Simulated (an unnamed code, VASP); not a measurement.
## KF (Carobbiite) in two plane-wave programs

One calculation is typed for both programs; each brings its own data sets and cutoff. How far apart do they land?

Calculated with the unnamed code; plane waves, with VASP 6.6.1 beside it; single point at PBEsol.

## 1. Starting point

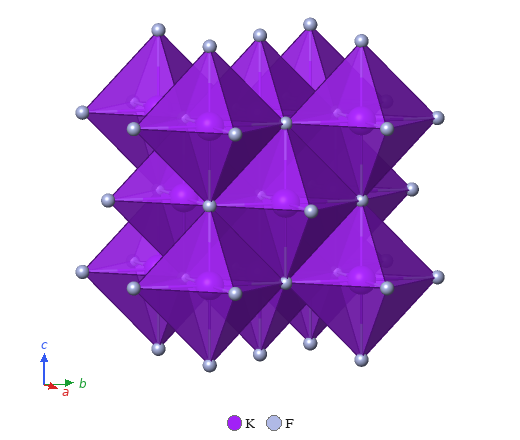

The cell as given, slightly off an axis (potassium purple, fluorine light blue). This picture shows the conventional cell, with its axes. Some periodic images of atoms are drawn too.

## 2. VASP: single point, PBEsol

With cell and atoms fixed, the geometry can't cause a difference; cores, projectors, grids and the points listed under the comparison can.

Lines of VASP's logs that name or quote its potential files are left out.

INCAR

```
SYSTEM = KF
PREC = Accurate
ENCUT = 520
EDIFF = 1E-05
NELM = 100
ISMEAR = 0
SIGMA = 0.05
LREAL = .FALSE.
ALGO = Normal
GGA = PS
NBANDS = 14
LORBIT = 11
LWAVE = .FALSE.
LCHARG = .FALSE.
KPAR = 4
```

POSCAR

```
KF
1.0
    0.0000000000      2.6718500000      2.6718500000
    2.6718500000      0.0000000000      2.6718500000
    2.6718500000      2.6718500000      0.0000000000
K F
1 1
Direct
    0.0000000000      0.0000000000      0.0000000000
    0.5000000000      0.5000000000      0.5000000000
```

KPOINTS

```
Automatic mesh
0
Gamma
8 8 8
0 0 0
```

Potentials, in the order of the species: K_sv and F (PBE family, release 64).

On the command line:

```bash
$ mpirun -np 4 vasp_std
```

Numbers of over 12 decimals in the logs are rounded to 6 here.

What it wrote:

```text
[banner, memory and clock lines left out]
running    4 mpi-ranks, on    1 nodes
 distrk:  each k-point on    1 cores,    4 groups
 distr:  one band on    1 cores,    1 groups

 POSCAR found type information on POSCAR K F
 POSCAR found :  2 types and       2 ions
|                                                                             |
|               ----> ADVICE to this user running VASP <----                  |
|                                                                             |
|     You enforced a specific xc type in the INCAR file but a different       |
|     [... a line on the potential file left out ...]
|     I HOPE YOU KNOW WHAT YOU ARE DOING!                                     |
|                                                                             |

 LDA part: xc-table for (Slater+PW92), standard interpolation
 POSCAR, INCAR and KPOINTS ok, starting setup
 FFT: planning ... GRIDC
 FFT: planning ... GRID_SOFT
 FFT: planning ... GRID
 WAVECAR not read
 entering main loop
       N       E                     dE             d eps       ncg     rms          rms(c)
DAV:   1     0.109938753818E+03    0.10994E+03   -0.81966E+03   812   0.111E+03
DAV:   2    -0.465438887719E+01   -0.11459E+03   -0.10488E+03  1062   0.294E+02
DAV:   3    -0.949417551191E+01   -0.48398E+01   -0.48127E+01  1016   0.538E+01
DAV:   4    -0.964345579076E+01   -0.14928E+00   -0.14925E+00  1098   0.840E+00
DAV:   5    -0.964574507261E+01   -0.22893E-02   -0.22891E-02  1064   0.961E-01    0.588E+00
DAV:   6    -0.855914307024E+01    0.10866E+01   -0.31844E+00   884   0.150E+01    0.401E+00
DAV:   7    -0.852452946304E+01    0.34614E-01   -0.80193E-02   982   0.244E+00    0.232E+00
DAV:   8    -0.851752719594E+01    0.70023E-02   -0.52977E-02   938   0.238E+00    0.219E-01
DAV:   9    -0.851905786357E+01   -0.15307E-02   -0.54204E-03   982   0.618E-01    0.120E-01
DAV:  10    -0.851937925113E+01   -0.32139E-03   -0.49787E-04  1016   0.197E-01    0.747E-02
DAV:  11    -0.851961057873E+01   -0.23133E-03   -0.23853E-04   848   0.113E-01    0.160E-02
DAV:  12    -0.851960523416E+01    0.53446E-05   -0.15998E-05   988   0.368E-02
   1 F= -.85196052E+01 E0= -.85196052E+01  d E =-.537000E-14
```

Parts of OUTCAR (step 2):

```text
ion  position               nearest neighbor table
   1  0.000  0.000  0.000-   2 2.67   2 2.67   2 2.67   2 2.67   2 2.67   2 2.67
   2  0.500  0.500  0.500-   1 2.67   1 2.67   1 2.67   1 2.67   1 2.67   1 2.67

  LATTYP: Found a face centered cubic cell.
 ALAT       =     5.3437000000

 Subroutine GETGRP returns: Found 48 space group operations
 (whereof 48 operations were pure point group operations)

The static configuration has the point symmetry O_h .

 Found     29 irreducible k-points:

   k-points           NKPTS =     29   k-points in BZ     NKDIM =     29   number of bands    NBANDS=     14

   dimension x,y,z NGX =    28 NGY =   28 NGZ =   28
   dimension x,y,z NGXF=    56 NGYF=   56 NGZF=   56

   ENCUT  =  520.0 eV  38.22 Ry    6.18 a.u.   7.03  7.03  7.03*2*pi/ulx,y,z

   NELECT =      16.0000    total number of electrons

 k-points in reciprocal lattice and weights: Automatic mesh
   0.00000000  0.00000000  0.00000000       0.002
   0.12500000  0.00000000  0.00000000       0.016
   0.25000000  0.00000000  0.00000000       0.016
   0.37500000  0.00000000  0.00000000       0.016
   0.50000000  0.00000000  0.00000000       0.008
   0.12500000  0.12500000  0.00000000       0.012
   0.25000000  0.12500000  0.00000000       0.047
   0.37500000  0.12500000  0.00000000       0.047
   0.50000000  0.12500000  0.00000000       0.047
[...]
-0.37500000  0.50000000  0.12500000       0.023
  -0.25000000  0.50000000  0.25000000       0.012

 average (electrostatic) potential at core
       1 -35.9437       2 -77.8578

 E-fermi :  -2.6622

 k-point     1 :       0.0000    0.0000    0.0000
  band No.  band energies     occupation
    ...
      4     -12.1838      2.00000
      5     -12.1838      2.00000
      6      -2.9083      2.00000
      7      -2.9083      2.00000
      8      -2.9083      2.00000
      9       3.1203      0.00000
     10       7.7270      0.00000
     11       7.7270      0.00000
     12       7.7270      0.00000
     13       9.4013      0.00000
    ...

 k-point     2 :       0.1250    0.0000    0.0000
  band No.  band energies     occupation
    ...
      4     -12.1894      2.00000
      5     -12.1894      2.00000
      6      -3.0529      2.00000
      7      -2.9623      2.00000
      8      -2.9623      2.00000
      9       3.5571      0.00000
     10       7.4640      0.00000
     11       7.9396      0.00000
     12       7.9396      0.00000
     13       9.5478      0.00000
    ...

 k-point     3 :       0.2500    0.0000    0.0000
  band No.  band energies     occupation
    ...
      4     -12.2027      2.00000
      5     -12.2027      2.00000
      6      -3.3581      2.00000
      7      -3.0896      2.00000
      8      -3.0896      2.00000
      9       4.6431      0.00000
     10       7.0997      0.00000
     11       8.4662      0.00000
     12       8.4662      0.00000
     13      10.0038      0.00000
    ...

  Total       -0.1458253     -0.1458253     -0.1458253      0.0000000      0.0000000      0.0000000
  in kB       -6.1245911     -6.1245911     -6.1245911      0.0000000      0.0000000      0.0000000
  external PRESSURE =      -6.1245911 kB  Pullay stress =       0.0000000 kB

  energy-cutoff  :      520.00
  volume of cell :       38.15
      direct lattice vectors                 reciprocal lattice vectors
     0.000000000  2.671850000  2.671850000    -0.187136254  0.187136254  0.187136254
     2.671850000  0.000000000  2.671850000     0.187136254 -0.187136254  0.187136254
     2.671850000  2.671850000  0.000000000     0.187136254  0.187136254 -0.187136254

 POSITION                                       TOTAL-FORCE (eV/Angst)
 -----------------------------------------------------------------------------------
      0.00000      0.00000      0.00000        -0.000000      0.000000      0.000000
      2.67185      2.67185      2.67185         0.000000     -0.000000     -0.000000
 -----------------------------------------------------------------------------------
    total drift:                                0.000000      0.000000      0.000000

  FREE ENERGIE OF THE ION-ELECTRON SYSTEM (eV)
  ---------------------------------------------------
  free  energy   TOTEN  =        -8.5196052342 eV

  energy  without entropy=       -8.5196052342  energy(sigma->0) =       -8.51960523

 total charge
# of ion       s       p       d       tot
------------------------------------------
    1        1.957   5.578   0.033   7.568
    2        1.728   4.339   0.000   6.067
--------------------------------------------------
tot          3.685   9.917   0.033  13.635

[... 3 further parts left out ...]
```

The run ends at a pressure of -0.61 GPa.

## 3. The unnamed code: single point, PBEsol

The unnamed code runs on its default PAW (the set named soft_2) files.

The same cell, functional, mesh and smearing now go to the unnamed code, which takes its cutoff from its data sets.

input.yaml

```yaml
crystal:
  lattice:
    - [0.0, 2.67185, 2.67185]
    - [2.67185, 0.0, 2.67185]
    - [2.67185, 2.67185, 0.0]
  atoms:
    - { symbol: K, position: [0.0, 0.0, 0.0] }
    - { symbol: F, position: [0.5, 0.5, 0.5] }
hamiltonian:
  xc: pbesol
  pseudopotentials: { kind: paw }
kpoints:
  mp_grid: { grid: [8, 8, 8] }
scf:
  occupations: { method: gaussian, width: 0.05 }
  n_extra_bands: 4
output:
  forces: true
  stress: true
  eigenvalues: true
```

On the command line:

```bash
$ dft run input.yaml --threads 2 --pin off --max-ram 4608MiB --backend cpu --events-out ev --progress --plain --runs-dir out
```

What it wrote:

```text
scf.n_extra_bands = 4 over 8 filled bands (N_el = 16.0): the run solves 12 bands
Engine: dft, aarch64-unknown-linux-gnu
Pseudopotentials: kind: paw
Pseudopotential: K, paw, valence charge 9, recommended cutoff 420 eV (normal), K.paw
Pseudopotential: F, paw, valence charge 7, recommended cutoff 420 eV (normal), F.paw
Functional definition: PBEsol
  exchange = pbesol_x
  correlation = pbesol_c
Crystal: 2 atoms, lattice volume = 38.148 Å³
Basis set: ecut = 420 eV, 725 PW (Γ), exchange–correlation on 54×54×54 points (8 copies of the dense FFT grid, shifted against one another)
Bands: 12, of which v1, the nominal top of the filled ones, is band 8 counted from 1 (7 counted from 0)
Symmetry: 48 space group operations
Space group: Fm-3m (ITA 225), of the structure as read, at distance tolerance 3.4e-5 Å
k-points: 29 of 512
Non-local potential: K, projectors of the file, l = 0: 3, l = 1: 2, l = 2: 2
Non-local potential: F, projectors of the file, l = 0: 2, l = 1: 2, l = 2: 1
PAW form: soft (Blöchl's): semilocal exchange-correlation on the pseudo side does not see the compensation charge
PAW frozen core: K, regenerated for the run's functional, and the local potential with it (the file was generated under x = pbe(κ = 0.804, μ = 0.219515), c = pbe(β = 0.066725))
PAW frozen core: F, regenerated for the run's functional, and the local potential with it (the file was generated under x = pbe(κ = 0.804, μ = 0.219515), c = pbe(β = 0.066725))
PAW one-centre angular grid: K, 110 points (default); XC on 64 Gauss nodes
PAW one-centre angular grid: F, 110 points (default); XC on 64 Gauss nodes
Initial density: superposition of atomic densities (neutral atoms: chi_scale 0, normalization atom), corrected by the library's trained network
Initial wavefunctions: pseudopotential atomic-orbital guess
Functional: x = pbesol(κ = 0.804, μ = 0.123457), c = pbesol(β = 0.046)
SCF iter   1: F=—  HF=-2319.111952 eV  |F-HF|=—  |Δ(HF+E_count)|=         —  Δρ=9.79e-3  dr2=2.40e-2  ethr=1.77e-3  ⟨swp⟩=5.8  Hψ=2211  notcnv=0
preconditioner: auto → none  [insulator: Δε(μ)=5.884 eV  Ē_g=17.390 eV  σ=0.050 eV  W_gap=1.00  n_scr=14 (ndim 8)  ℏωp=22.5 eV  f_vac=0.122  D(μ)=0.00/eV (n_scr^D=0)  ε∞_Penn≈2.7]
SCF iter   2: F=—  HF=-2319.105912 eV  |F-HF|=—  |Δ(HF+E_count)|=   6.04e-3  Δρ=5.30e-3  dr2=6.39e-3  ethr=1.50e-4  ⟨swp⟩=2.0  Hψ=894  notcnv=0
SCF iter   3: F=—  HF=-2319.104128 eV  |F-HF|=—  |Δ(HF+E_count)|=   1.78e-3  Δρ=7.72e-4  dr2=1.37e-4  ethr=3.99e-5  ⟨swp⟩=2.0  Hψ=621  notcnv=0
SCF iter   4: F=—  HF=-2319.104138 eV  |F-HF|=—  |Δ(HF+E_count)|=   9.71e-6  Δρ=2.41e-4  dr2=6.37e-6  ethr=8.56e-7  ⟨swp⟩=3.0  Hψ=552  notcnv=0
SCF iter   5: F=—  HF=-2319.104144 eV  |F-HF|=—  |Δ(HF+E_count)|=   6.26e-6  Δρ=4.45e-5  dr2=5.64e-7  ethr=3.98e-8  ⟨swp⟩=2.0  Hψ=550  notcnv=0
SCF iter   6: F=-2319.104144 eV  HF=-2319.104144 eV  |F-HF|=9.80e-9  |Δ(HF+E_count)|=   1.33e-7  Δρ=3.94e-6  dr2=4.83e-9  ethr=6.25e-10  ⟨swp⟩=5.1  Hψ=1584  notcnv=0
SCF 1 converged in 6 iterations: F = -2319.104144 eV  dr2 = 4.83e-9
  greatest PAW one-centre occupation: 0.987 electrons in one spin orbital (limit 2), on the K atom at site 0 (counted from 0), in its partial waves of l = 0
SCF converged after 6 iterations
Free energy (F): -2319.104144 eV
Harris-Foulkes:  -2319.104144 eV  (|F-HF|=9.80e-9)
Internal energy: -2319.104144 eV  (E = F + TS)
E sigma→0 (E₀):  -2319.104144 eV
Fermi energy:    4.381175 eV
--- Per-component energies (eV) ---
  E_band       = -125.665682
  E_kinetic    = 461.013282
  E_local      = -1109.506201  (includes V_loc(G=0)·N_el)
  E_nonlocal   = 87.207289
  E_hartree    = 398.498543
  E_xc         = -213.180813
  E_vxc        = -266.468794  (∫ρ·V_xc dr)
  E_paw        = -955.226668  (= ΣΔE_a)
  E_vpaw       = -94.912406  (= ΣTr[D̂ρ^β])
  E_aug_tail   = 0.002035  (compensation charges beyond the density's cutoff)
  E_ewald      = -988.061939
  E_core_change = 0.150328  (= ΣΔE_core)
  E_smearing   = -0.000000  (= −TS)
  E_closure    = -0.000000  (closes the sum)
  Σ components = -2319.104144   (vs F -2319.104144, Δ=0.00e0)
--- Forces (eV/Å), atoms counted from 1 ---
  atom   1  K     -0.00000000    -0.00000000     0.00000000
  atom   2  F      0.00000000    -0.00000000    -0.00000000
  max |Σ_I F_I| component: 4.04e-29 eV/Å
--- Stress (GPa, compression-positive) ---
       -0.660703       0.000000       0.000000
        0.000000      -0.660703       0.000000
        0.000000       0.000000      -0.660703
  P = ⅓ Tr σ = -0.6607 GPa (-6.607 kbar)
--- Band table (eV; the first three rows and the last of 29) ---
  k-point 0: bands = [... 4 lower, -7.9106, 1.3578, 1.3578, 1.3578, 7.4041, 11.9910, 11.9910, 11.9910]
  k-point 1: bands = [... 4 lower, -7.9161, 1.2135, 1.3036, 1.3036, 7.8400, 11.7310, 12.1995, 12.1995]
  k-point 2: bands = [... 4 lower, -7.9294, 0.9096, 1.1758, 1.1758, 8.9239, 11.3702, 12.7146, 12.7146]
  k-point 28: bands = [... 4 lower, -7.9995, 0.9447, 1.1936, 1.1936, 10.9980, 10.9980, 12.4971, 14.6603]
```

It took 0.65 s on 2 threads of Arm Neoverse V1, shared host; peak memory 0.27 GiB; 1.1 s of CPU time.

Reading the cycles: dr2 is the Hartree energy of the density residual (eV), the measure of convergence; HF is the Harris–Foulkes estimate of the energy, which meets the free energy F at convergence.

The run ends at a pressure of -0.66 GPa.

## 4. Comparison

Known differences besides the PAW data sets themselves: the cutoff is 420 eV in the unnamed code and 520 eV in VASP; the unnamed code makes its cores anew for this functional, VASP keeps those of its PBE data sets; VASP leaves aspherical gradient terms in its spheres out (LASPH is not set), the unnamed code keeps them. Total energies have different zeros and are not compared.

The two programs side by side:

| quantity | unnamed code | VASP | difference |
| --- | --- | --- | --- |
| pressure (GPa) | -0.66 | -0.61 | -0.05 |
| gap on the k mesh (eV) | 6.046 | 6.029 | +0.018 |

The unnamed code's pressure holds a Pulay correction of 0.33 GPa; VASP's holds none.

## 5. Outcome

```
difference in gap on the k mesh (single point, PBEsol) : 0.018 eV
```

In words: The difference in gap on the k mesh is 0.018 eV (single point, PBEsol), within the 0.08 eV picked in this series as the mark of a large difference. Differences of this kind measure data sets and numerical settings, not the functional's error against experiment.

[Lines on the potential files, build, host, timing and source positions are cut from VASP's logs without a mark.]

[Logs are printed without paths, hosts, clocks, repeated set-up lines and the standing remarks that a program may print on its own settings, such as how far it seeks lower states.]

[Hosts, paths, dates, database ids (printed as entryN), source tags and the programs' standing remarks are cut or masked in the printed files.]
